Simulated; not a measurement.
**B_Si (+1) in a 108-atom cell of SiC (P6_3mc)**

Aim: the structure, spin and electronic states of B_Si in SiC (P6_3mc) with charge +1. The model is a cell of 108 host atoms with 1 Si taken out and 1 B put in.

Calculated with an electronic-structure code; plane-wave PAW DFT, r2SCAN; relaxation and single points of a defect supercell at fixed charge in a uniform background.

## 1. The structure

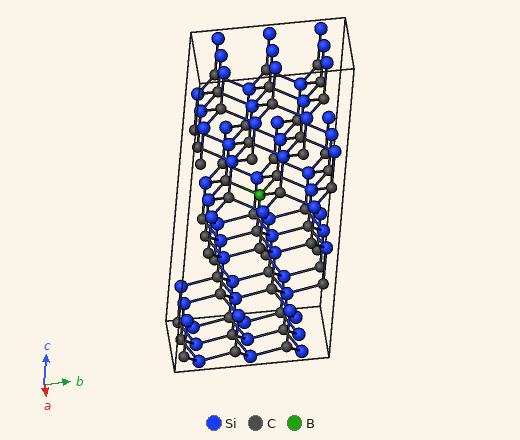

The cell as given, slightly off an axis (silicon blue, carbon dark grey, boron green). Some periodic images of atoms are drawn too.

The cell holds 108 atoms: 53 Si, 54 C and 1 B. Its edges and angles: a = 9.236 Å, b = 9.236 Å, c = 15.108 Å, α = 90.0°, β = 90.0°, γ = 120.0°. It derives from SiC (space group P6_3mc). Nearest the centre at fractional (0.667, 0.667, 0.500): B101 at 0.00 Å, C71 at 1.89 Å, C107 at 1.89 Å, C59 at 1.89 Å, C104 at 1.89 Å, Si77 at 3.08 Å, Si53 at 3.08 Å, Si5 at 3.08 Å. The cell carries charge +1.

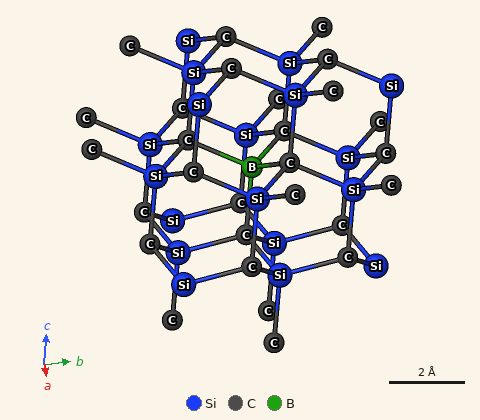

The atoms within 5 Å of the centre.

Screening for the image-charge correction: ε∞ = (7.09, 7.09, 7.35), ε0 = (10.43, 10.43, 10.95), computed on the host (DFPT, PBEsol, on the r2SCAN cell), and a cell off the functional's own equilibrium shifts the ionic part.

The cell's shortest repeat is 9.2 Å.

Spin is on, and the cell's moment is fixed at 2 μB.

## 2. Geometry, r2SCAN

Each atom starts 0.05 Å or so off its site in a random direction: a symmetric start keeps its symmetry, and would miss off-centre moves and Jahn–Teller distortions. Forces are taken at one point at (¼, ¼, ¼). The cell holds 1 electron fewer than the neutral one, with a uniform background that keeps it neutral on the whole. The moment is locked at 2 μB to get this spin state; other moments, where tried, are runs of their own.

qp1_M2.relax/input.yaml

```yaml
crystal:
  lattice:
    - [3.07866498, 0.0, 0.0]
    - [-1.53933249, 2.66620208, 0.0]
    - [0.0, 0.0, 15.1078644]
  atoms:
    - { symbol: Si, position: [0.33333333, 0.66666667, 0.8329854] }
    - { symbol: Si, position: [0.66666667, 0.33333333, 0.3329854] }
    - { symbol: Si, position: [0.66666667, 0.33333333, 0.66650102] }
    - { symbol: Si, position: [0.33333333, 0.66666667, 0.16650102] }
    - { symbol: Si, position: [0.0, 0.0, 0.49972248] }
    - { symbol: Si, position: [0.0, 0.0, 0.99972248] }
    - { symbol: C, position: [0.0, 0.0, 0.87436694] }
    - { symbol: C, position: [0.0, 0.0, 0.37436694] }
    - { symbol: C, position: [0.33333333, 0.66666667, 0.70799668] }
    - { symbol: C, position: [0.66666667, 0.33333333, 0.20799668] }
    - { symbol: C, position: [0.66666667, 0.33333333, 0.54152848] }
    - { symbol: C, position: [0.33333333, 0.66666667, 0.04152848] }
  supercell: [3, 3, 1]
  defects: [{ substitution: { at: 100, symbol: B } }]
total_charge: 1
basis:
  ecutwfc: 500
  xc_grid: 2
hamiltonian:
  xc: r2scan
  pseudopotentials: { kind: paw, paw: { folder: soft_1 } }
kpoints:
  mp_grid: { grid: [1, 1, 1], shift: [0.25, 0.25, 0.25] }
magnetization:
  spin_polarized: true
  initial_magnetization: 2
  spin_locking: { lock_magnetization: hard }
scf:
  occupations: { method: fixed }
  max_iter: 100
output:
  forces: true
  charged_corrections:
    epsilon: [7.09, 7.09, 7.35]
    static_epsilon: [10.43, 10.43, 10.95]
relax:
  f_tol: 0.02
  max_steps: 80
  random_displacement: { amplitude: 0.05, seed: 1658 }
checkpoint:
  write: "../qp1_M2.relax.run"
  compress: false
  write_wavefunctions: true
  write_every: 100000
```

Run with:

```
> dft run input.yaml --threads 4 --pin off --max-ram 15073MiB --backend cpu --events-out ev --progress --plain --runs-dir out
```

Numbers of over 12 decimals in the logs are rounded to 6 here.

Log:

```text
[... repeated set-up lines and file paths are left out, and long positions are rounded to six places ...]
Warning: This run holds its total moment fixed (magnetization.spin_locking.lock_magnetization: hard) and mixes its density by anderson or broyden (scf.mixing.algorithm, typed or taken by auto). [...]
Engine: dft, aarch64-unknown-linux-gnu
Pseudopotentials: kind: paw
Pseudopotential: Si, paw, valence charge 4, recommended cutoff 500 eV (meta_gga), soft_1/Si.paw
Pseudopotential: C, paw, valence charge 4, recommended cutoff 500 eV (meta_gga), soft_1/C.paw
Pseudopotential: B, paw, valence charge 3, recommended cutoff 500 eV (meta_gga), soft_1/B.paw
Functional definition: r2SCAN
  parameter k0 = 0.174
  parameter k1 = 0.065
  parameter a1 = 4.9479
  exchange = r2scan_x(k0 = k0, k1 = k1, a1 = a1)
  correlation = r2scan_c
Crystal: 108 atoms, lattice volume = 1116.095 Å³
Basis set: ecut = 500 eV, 28399 PW (Γ), exchange–correlation on 144×144×240 points (8 copies of the dense FFT grid, shifted against one another)
Bands: 324, of which v1, the nominal top of the filled ones, is band 215 counted from 1 (214 counted from 0)
Symmetry: 1 space group operations
k-points: 1
Non-local potential: Si, projectors of the file, l = 0: 2, l = 1: 2, l = 2: 1
Non-local potential: C, projectors of the file, l = 0: 2, l = 1: 2, l = 2: 1
Non-local potential: B, projectors of the file, l = 0: 2, l = 1: 2, l = 2: 1
PAW form: soft (Blöchl's): semilocal exchange-correlation on the pseudo side does not see the compensation charge
PAW frozen core: Si, regenerated for the run's functional (the file was generated under x = pbe(κ = 0.804, μ = 0.219515), c = pbe(β = 0.066725))
PAW frozen core: C, regenerated for the run's functional (the file was generated under x = pbe(κ = 0.804, μ = 0.219515), c = pbe(β = 0.066725))
PAW frozen core: B, regenerated for the run's functional (the file was generated under x = pbe(κ = 0.804, μ = 0.219515), c = pbe(β = 0.066725))
PAW one-centre angular grid: Si, 302 points (default); XC on 160 Gauss nodes
PAW one-centre angular grid: C, 302 points (default); XC on 219 of its mesh's 2255 points in the sphere
PAW one-centre angular grid: B, 302 points (default); XC on 223 of its mesh's 2233 points in the sphere
Initial density: superposition of atomic densities (chi_scale 0.1, normalization cell)
Starting moments: Σ|m| = 2 μB on 108 of 108 sites
Initial wavefunctions: pseudopotential atomic-orbital guess
Functional: x = r2scan, c = r2scan; τ floored in thin density (d = 2e-4 eV/Å³)
SCF iter   1: F=—  HF=-47727.497410 eV  |F-HF|=—  |Δ(HF+E_count)|=         —  Δρ=7.22e-2 (↑7.22e-2 ↓7.07e-2)  dr2=2.82e2  dr2_τ=7.29e0  dr2_m=4.00e-2  M=2.000 μB ∫|m|=2.003 μB  β_m=1.20  ethr=3.10e-3  ⟨swp⟩=5.0  Hψ=2215  notcnv=0  defer=210
preconditioner: auto → Resta (q_TF=auto, 2.327 Å⁻¹)  ε∞=3.8  [insulator: Δε(μ)=0.124 eV  Ē_g=13.657 eV  n_scr=244 (ndim 8)  ℏωp=23.0 eV  f_vac=0.000  ε∞_Penn≈3.8]
spin=Collinear: Resta preconditioning applied to the charge; magnetization (m = ρ↑ − ρ↓) channel mixes plain (no charge-response kernel on spin).
SCF iter   2: F=—  HF=-47671.687136 eV  |F-HF|=—  |Δ(HF+E_count)|=    5.58e1  Δρ=4.17e-2 (↑4.17e-2 ↓4.13e-2)  dr2=9.18e1  dr2_τ=3.85e-1  dr2_m=2.61e-3  M=2.000 μB ∫|m|=2.243 μB  β_m=1.20  ethr=3.10e-3  ⟨swp⟩=3.0  Hψ=1103  notcnv=0  defer=214  κ⁻¹=1.0e0(r=1)
SCF iter   3: F=—  HF=-47654.764192 eV  |F-HF|=—  |Δ(HF+E_count)|=    1.69e1  Δρ=1.57e-2 (↑1.57e-2 ↓1.57e-2)  dr2=7.82e0  dr2_τ=3.46e-2  dr2_m=1.89e-3  M=2.000 μB ∫|m|=2.390 μB  β_m=1.20  ethr=3.10e-3  ⟨swp⟩=3.0  Hψ=883  notcnv=0  defer=214  κ⁻¹=6.1e-2(r=2)
SCF iter   4: F=—  HF=-47655.486985 eV  |F-HF|=—  |Δ(HF+E_count)|=   7.23e-1  Δρ=1.04e-2 (↑1.04e-2 ↓1.03e-2)  dr2=2.73e0  dr2_τ=1.48e-2  dr2_m=6.45e-4  M=2.000 μB ∫|m|=2.325 μB  β_m=1.20  ethr=1.82e-3  ⟨swp⟩=2.5  Hψ=978  notcnv=0  defer=214  κ⁻¹=4.7e-3(r=3)
SCF iter   5: F=—  HF=-47655.903790 eV  |F-HF|=—  |Δ(HF+E_count)|=   4.17e-1  Δρ=2.33e-3 (↑2.29e-3 ↓2.33e-3)  dr2=1.80e-1  dr2_τ=1.47e-3  dr2_m=9.65e-4  M=2.000 μB ∫|m|=2.255 μB  β_m=1.20  ethr=6.34e-4  ⟨swp⟩=2.0  Hψ=446  notcnv=0  defer=214  κ⁻¹=8.3e-4(r=4)
SCF iter   6: F=—  HF=-47655.951412 eV  |F-HF|=—  |Δ(HF+E_count)|=   4.76e-2  Δρ=7.94e-4 (↑7.75e-4 ↓7.94e-4)  dr2=2.54e-2  dr2_τ=1.62e-4  dr2_m=2.54e-4  M=2.000 μB ∫|m|=2.267 μB  β_m=1.20  ethr=4.18e-5  ⟨swp⟩=3.0  Hψ=876  notcnv=0  defer=214  κ⁻¹=7.4e-5(r=5)
SCF iter   7: F=—  HF=-47655.953570 eV  |F-HF|=—  |Δ(HF+E_count)|=   2.16e-3  Δρ=5.54e-4 (↑5.53e-4 ↓5.54e-4)  dr2=7.92e-3  dr2_τ=8.50e-5  dr2_m=2.34e-5  M=2.000 μB ∫|m|=2.271 μB  β_m=1.20  ethr=5.91e-6  ⟨swp⟩=3.5  Hψ=824  notcnv=0  defer=214  κ⁻¹=3.0e-5(r=6)
SCF iter   8: F=—  HF=-47655.954747 eV  |F-HF|=—  |Δ(HF+E_count)|=   1.18e-3  Δρ=2.64e-4 (↑2.57e-4 ↓2.64e-4)  dr2=1.82e-3  dr2_τ=1.09e-5  dr2_m=8.41e-6  M=2.000 μB ∫|m|=2.278 μB  β_m=1.20  ethr=1.84e-6  ⟨swp⟩=2.5  Hψ=1080  notcnv=0  defer=214  κ⁻¹=4.9e-6(r=7)
SCF iter   9: F=—  HF=-47655.955467 eV  |F-HF|=—  |Δ(HF+E_count)|=   7.20e-4  Δρ=9.14e-5 (↑9.14e-5 ↓9.04e-5)  dr2=3.27e-4  dr2_τ=2.07e-6  dr2_m=2.55e-6  M=2.000 μB ∫|m|=2.275 μB  β_m=1.20  ethr=4.24e-7  ⟨swp⟩=2.5  Hψ=985  notcnv=0  defer=214  κ⁻¹=1.4e-6(r=8)
SCF iter  10: F=—  HF=-47655.955580 eV  |F-HF|=—  |Δ(HF+E_count)|=   1.13e-4  Δρ=3.17e-5 (↑2.75e-5 ↓3.17e-5)  dr2=4.24e-5  dr2_τ=2.91e-7  dr2_m=5.77e-7  M=2.000 μB ∫|m|=2.273 μB  β_m=1.20  ethr=7.60e-8  ⟨swp⟩=2.5  Hψ=779  notcnv=0  defer=214  κ⁻¹=6.5e-7(r=8)
SCF iter  11: F=—  HF=-47655.955578 eV  |F-HF|=—  |Δ(HF+E_count)|=   2.06e-6  Δρ=1.63e-5 (↑1.50e-5 ↓1.63e-5)  dr2=1.04e-5  dr2_τ=5.90e-8  dr2_m=1.09e-7  M=2.000 μB ∫|m|=2.274 μB  β_m=1.20  ethr=2.33e-9  ⟨swp⟩=4.0  Hψ=1644  notcnv=0  κ⁻¹=2.2e-6(r=8)
SCF iter  12: F=-47655.955576 eV  HF=-47655.955576 eV  |F-HF|=6.17e-7  |Δ(HF+E_count)|=   1.84e-6  Δρ=8.34e-6 (↑7.97e-6 ↓8.34e-6)  dr2=2.22e-6  dr2_τ=1.53e-8  dr2_m=2.65e-8  M=2.000 μB ∫|m|=2.274 μB  ethr=2.33e-9  ⟨swp⟩=3.0  Hψ=1450  notcnv=0
SCF 1 converged in 12 iterations: F = -47655.955576 eV  dr2 = 2.22e-6
  greatest PAW one-centre occupation: 0.669 electrons in one spin orbital (limit 2), on the C atom at site 80 (counted from 0), in its partial waves of l = 0
relax step   1: F+E_penalty+E_count = -47655.95557567 eV  Δ(F+E_penalty+E_count) = +0.000e0 eV  max|allowed force component| = 2.701e0 eV/Å  Δτ_max = 0.0000 Å  (12 SCF iters, dr2 threshold 1.00e-5 eV, accepted)
[... the SCF cycles and remarks between the steps are left out from here to the last step ...]
[...]
SCF iter   3: F=—  HF=-47659.888963 eV  |F-HF|=—  |Δ(HF+E_count)|=   8.77e-5  Δρ=4.32e-5 (↑4.32e-5 ↓3.51e-5)  dr2=5.62e-5  dr2_τ=2.17e-7  dr2_m=4.72e-7  M=2.000 μB ∫|m|=2.274 μB  β_m=1.20  ethr=7.13e-8  ⟨swp⟩=2.0  Hψ=778  notcnv=0  defer=206  κ⁻¹=2.3e-1(r=2)
SCF iter   4: F=—  HF=-47659.888529 eV  |F-HF|=—  |Δ(HF+E_count)|=   4.34e-4  Δρ=1.60e-5 (↑1.58e-5 ↓1.60e-5)  dr2=9.42e-6  dr2_τ=3.91e-8  dr2_m=1.78e-7  M=2.000 μB ∫|m|=2.274 μB  β_m=1.20  ethr=1.31e-8  ⟨swp⟩=2.0  Hψ=787  notcnv=0  defer=206  κ⁻¹=1.6e-2(r=3)
SCF iter   5: F=—  HF=-47659.888529 eV  |F-HF|=—  |Δ(HF+E_count)|=   3.97e-7  Δρ=6.46e-6 (↑5.42e-6 ↓6.46e-6)  dr2=8.48e-7  dr2_τ=1.04e-8  dr2_m=6.60e-8  M=2.000 μB ∫|m|=2.274 μB  β_m=1.20  ethr=2.19e-9  ⟨swp⟩=2.0  Hψ=863  notcnv=0  defer=206  κ⁻¹=3.0e-3(r=4)
SCF iter   6: F=—  HF=-47659.888529 eV  |F-HF|=—  |Δ(HF+E_count)|=   3.31e-7  Δρ=3.38e-6 (↑3.17e-6 ↓3.38e-6)  dr2=2.98e-7  dr2_τ=1.72e-9  dr2_m=4.02e-9  M=2.000 μB ∫|m|=2.274 μB  β_m=1.20  ethr=1.97e-10  ⟨swp⟩=2.0  Hψ=852  notcnv=0  defer=206  κ⁻¹=4.7e-4(r=5)
SCF iter   7: F=—  HF=-47659.888529 eV  |F-HF|=—  |Δ(HF+E_count)|=   9.74e-8  Δρ=1.58e-6 (↑1.58e-6 ↓1.58e-6)  dr2=7.17e-8  dr2_τ=4.12e-10  dr2_m=9.97e-10  M=2.000 μB ∫|m|=2.274 μB  β_m=1.20  ethr=2.33e-11  ⟨swp⟩=2.0  Hψ=1946  notcnv=0  κ⁻¹=9.7e-5(r=6)
SCF iter   8: F=-47659.888529 eV  HF=-47659.888529 eV  |F-HF|=3.84e-9  |Δ(HF+E_count)|=   2.23e-8  Δρ=7.30e-7 (↑7.28e-7 ↓7.30e-7)  dr2=1.62e-8  dr2_τ=8.65e-11  dr2_m=4.11e-10  M=2.000 μB ∫|m|=2.274 μB  ethr=1.67e-11  ⟨swp⟩=3.0  Hψ=1346  notcnv=0
SCF 7 converged in 8 iterations: F = -47659.888529 eV  dr2 = 1.62e-8
relax step   7: F+E_penalty+E_count = -47659.88852938 eV  Δ(F+E_penalty+E_count) = -3.183e-4 eV  max|allowed force component| = 1.513e-2 eV/Å  Δτ_max = 0.0059 Å  (8 SCF iters, accepted)
NSCF: frozen V_eff on 1 k-points
the band table was solved once a step of the walk had ended and its energy, with any forces and stress, was formed, with the checks that follow a solve (3524 applications of the Hamiltonian). They found nothing against the state; [...]
iter 1 solved again at ethr=3.77e-12 eV; its pass at ethr=3.10e-3 eV (dr2=1.62e-8 eV) is discarded
SCF iter   1: F=—  HF=-47659.888529 eV  |F-HF|=—  |Δ(HF+E_count)|=         —  Δρ=7.30e-7 (↑7.28e-7 ↓7.30e-7)  dr2=1.62e-8  dr2_τ=8.66e-11  dr2_m=4.07e-10  M=2.000 μB ∫|m|=2.274 μB  β_m=1.20  ethr=3.77e-12  ⟨swp⟩=1.0  Hψ=1800  notcnv=0
SCF iter   2: F=-47659.888529 eV  HF=-47659.888529 eV  |F-HF|=3.08e-9  |Δ(HF+E_count)|=   2.93e-9  Δρ=5.28e-7 (↑5.28e-7 ↓5.26e-7)  dr2=8.54e-9  dr2_τ=3.72e-11  dr2_m=2.18e-11  M=2.000 μB ∫|m|=2.274 μB  ethr=3.77e-12  ⟨swp⟩=2.0  Hψ=1086  notcnv=0
SCF 8 converged in 2 iterations: F = -47659.888529 eV  dr2 = 8.54e-9
NSCF: frozen V_eff on 1 k-points
the band table was solved once a step of the walk had ended and its energy, with any forces and stress, was formed, with the checks that follow a solve (2077 applications of the Hamiltonian). They found nothing against the state; [...]
SCF converged after 2 iterations
Stability not checked: this state was not tested for a lower state beside it, because the mixer in use, unlike msr1, does not test its closes by its own steps (another_mixer; see scf.mixing.algorithm and scf.lower_state_search)
Magnetization: 2.0000 μB (216.0000 up, 214.0000 down)
Absolute magnetization: 2.2803 μB (∫|ρ↑−ρ↓|, with the PAW one-centre terms)
Spin contamination: 0.0028 ħ² per cell (⟨S²⟩ above its minimum at these occupations)
Per-site moments (μB) at R_I (Å): [(0.000247322, 0.776818), (0.000441089, 0.776125), (1.3796254160343628e-6, 0.776710), [... 105 left out ...]
Free energy (F): -47659.888529 eV
Harris-Foulkes:  -47659.888529 eV  (|F-HF|=3.08e-9)
Internal energy: -47659.888529 eV  (E = F + TS)
E sigma→0 (E₀):  -47659.888529 eV
Fermi energy:    9.054739 (↑ 9.054739, ↓ 8.890341) eV
--- Per-component energies (eV) ---
  E_band       = 1321.200690
  E_kinetic    = 7167.678142
  E_local      = -5131.570635  (includes V_loc(G=0)·N_el)
  E_nonlocal   = 2362.518891
  E_hartree    = 1726.479518
  E_xc         = -5435.682779
  E_vxc        = -6322.998010  (∫ρ·V_xc dr)
  E_paw        = -33032.384469  (= ΣΔE_a)
  E_vpaw       = -502.163048  (= ΣTr[D̂ρ^β])
  E_aug_tail   = 0.000790  (compensation charges beyond the density's cutoff)
  E_vtau       = 294.775583  (kinetic-family band-sum trace: ∫τ·v_τ [+ j·A + Jᵃ·Aᵃ] dr)
  E_ewald      = -15311.520803
  E_core_change = -5.407186  (= ΣΔE_core)
  E_smearing   = -0.000000  (= −TS)
  E_closure    = -0.000000  (closes the sum)
  E_deformation_potential = 17.977837  (in the stress; not in F)
  Σ components = -47659.888529   (vs F -47659.888529, Δ=0.00e0)
--- Forces (eV/Å), atoms counted from 1 ---
  atom   1  Si     0.00156090    -0.00020279    -0.00137591
  atom   2  Si    -0.00150296     0.00049601     0.00134106
  [... 2 atoms left out ...]
  atom   5  Si    -0.00260218    -0.00355020     0.00150025
  [... 47 atoms left out ...]
  atom  53  Si     0.00165785    -0.00159107     0.00099343
  [... 5 atoms left out ...]
  atom  59  C     -0.00362562     0.00012873     0.01132118
  [... 5 atoms left out ...]
  atom  65  Si     0.00054946    -0.00226122    -0.00397322
  [... 5 atoms left out ...]
  atom  71  C     -0.00535914     0.00570353     0.01009023
  [... 5 atoms left out ...]
  atom  77  Si     0.00308538    -0.00073176    -0.00146412
  [... 11 atoms left out ...]
  atom  89  Si     0.00083559    -0.00156386     0.00094906
  [... 11 atoms left out ...]
  atom 101  B      0.00432196    -0.00460341    -0.01543710
  [... 2 atoms left out ...]
  atom 104  C     -0.00057035     0.00210567     0.01034081
  [... 2 atoms left out ...]
  atom 107  C      0.00380288     0.00810389     0.01122710
  [... 1 atom left out ...]
  max |Σ_I F_I| component: 3.55e-2 eV/Å
--- Charged-cell corrections in eV (Makov–Payne, q = +1.000 e, ε = [10.430, 10.430, 10.950]) ---
  F (periodic)     = -47659.888529  (uncorrected; the corrections below are reported, never added to it)
  E_corr1          = +0.166523  (monopole, q²α_M/2ε̄L, of the cell on which ε is isotropic)
  F Makov-Payne    = -47659.722007  (F + E_corr1; no measured alignment; for a localised charge, not one spread in a band: unchecked)
  no potential alignment in this run, which stands beside a crystal: run the host's input off dft write-host-input, and read the two finished runs by dft place-levels (neither reads a slab, a wire or a sheet, whose cell leaves a vacuum)
--- Band table (eV) ---
  k-point 0 ↑: bands = ["-6.5088", "-6.2267", "-6.0388", "-6.0026", [... 316 left out ...] "17.9815", "17.9996", "18.0519", "18.0851"]
  k-point 0 ↓: bands = ["-6.4840", "-6.1980", "-6.0124", "-5.9760", [... 316 left out ...] "18.0109", "18.0235", "18.0727", "18.1062"]
--- Relaxed structure (7 steps of the walk, 7 accepted, 0 SCFs on fresh bases) ---
  F+E_penalty+E_count = -47659.88852938 eV   max|allowed force component| = 1.513e-2 eV/Å
  atoms:
    - { symbol: Si, position: [0.112115, 0.220913, 0.832501] }
    - { symbol: Si, position: [0.221067, 0.111608, 0.332917] }
    [... 2 atoms left out ...]
    - { symbol: Si, position: [-0.003747, -0.003241, 0.499323] }
    [... 47 atoms left out ...]
    - { symbol: Si, position: [0.335812, 0.336419, 0.499273] }
    [... 5 atoms left out ...]
    - { symbol: C, position: [0.561690, 0.459220, 0.538163] }
    [... 5 atoms left out ...]
    - { symbol: Si, position: [0.335617, 0.665526, 0.499365] }
    [... 5 atoms left out ...]
    - { symbol: C, position: [0.560122, 0.772130, 0.538828] }
    [... 5 atoms left out ...]
    - { symbol: Si, position: [0.667208, -0.002882, 0.499298] }
    [... 11 atoms left out ...]
    - { symbol: Si, position: [0.666650, 0.337036, 0.499178] }
    [... 11 atoms left out ...]
    - { symbol: B, position: [0.670136, 0.664818, 0.498873] }
    [... 2 atoms left out ...]
    - { symbol: C, position: [0.666160, 0.666403, 0.382381] }
    [... 2 atoms left out ...]
    - { symbol: C, position: [0.872535, 0.770396, 0.538150] }
    [... 1 atom left out ...]
```

Elapsed: 6.8 min, on 4 threads of Arm Neoverse V2, shared host; peak memory 5.3 GiB.

The steps of the relaxation:

```
step  energy less that of the first step (eV)  largest force component (eV/Å)
   1                                   0.0000                          2.7013
   2                                  -2.9674                          1.4049
   3                                  -3.9112                          0.3676
   4                                  -3.9258                          0.2323
   5                                  -3.9314                          0.0890
   6                                  -3.9326                          0.0310
   7                                  -3.9330                          0.0151
```

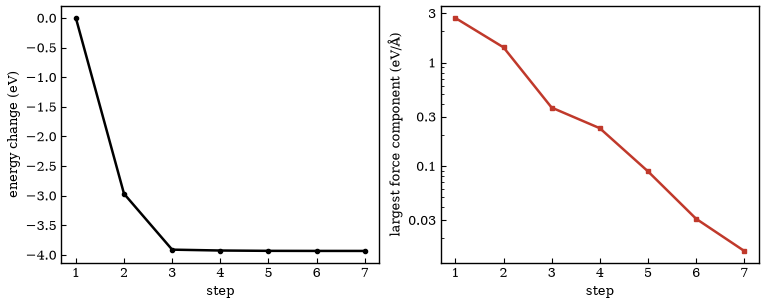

Energy and largest force along the relaxation.

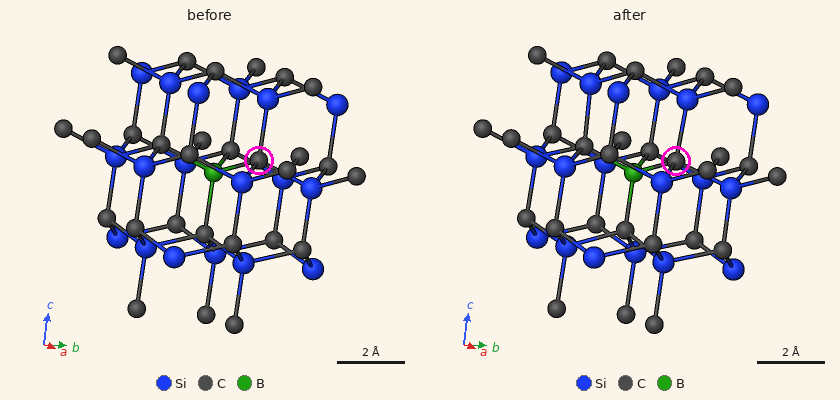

Before and after: the atoms that start within 5 Å of the centre. C107, which moves most, is ringed if it is among them.

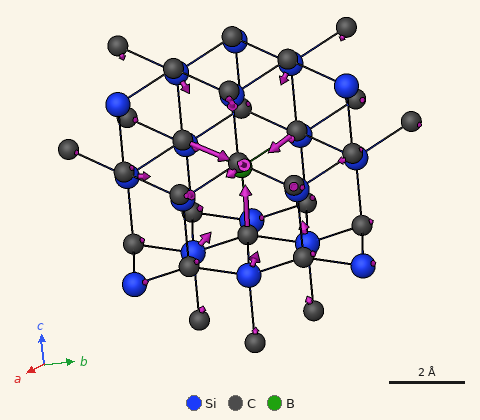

Displacements in the relaxation from the typed sites near the centre, exaggerated, the mean shift taken out; the longest in the cell stands for 0.14 Å.

The atoms that moved most (Å, from the sites as typed, ahead of the random displacement, the mean shift of all atoms taken out):

```csv
atom,dx,dy,dz,length
C107,-0.119,-0.055,-0.046,0.139
C59,-0.014,0.122,-0.046,0.132
C104,-0.006,0.002,0.126,0.126
C71,0.066,-0.041,-0.036,0.086
Si50,-0.022,0.030,0.037,0.053
Si98,-0.036,0.001,0.036,0.051
Si51,0.003,0.025,-0.036,0.044
Si62,0.003,-0.004,0.041,0.041
```

The largest force component ends at 0.0151 eV/Å, within the tolerance of 0.02 eV/Å. The energy fell by 3.93 eV, counted from the randomly displaced start.

Neighbours of B101 at the end:

| atom | distance (Å) |
| --- | --- |
| C107 | 1.725 |
| C59 | 1.749 |
| C104 | 1.761 |
| C71 | 1.840 |
| Si29 | 3.003 |
| Si89 | 3.011 |
| Si98 | 3.013 |
| Si50 | 3.024 |
| Si99 | 3.035 |
| Si5 | 3.039 |
| Si51 | 3.041 |
| Si53 | 3.061 |
| Si62 | 3.063 |
| Si63 | 3.071 |
| Si77 | 3.083 |

[end of part 1 of 2]

[Logs are printed without paths, hosts, clocks, repeated set-up lines and the standing remarks that a program may print on its own settings, such as how far it seeks lower states.]

[Hosts, paths, dates, database ids (printed as entryN), source tags and the programs' standing remarks are cut or masked in the printed files.]

[A defect's name tells the site on which it was built; relaxed atoms can leave that site.]

[For some hosts the program warned that the k-mesh of the response run may be too coarse for force constants and the static dielectric constant; such warnings are not shown here.]
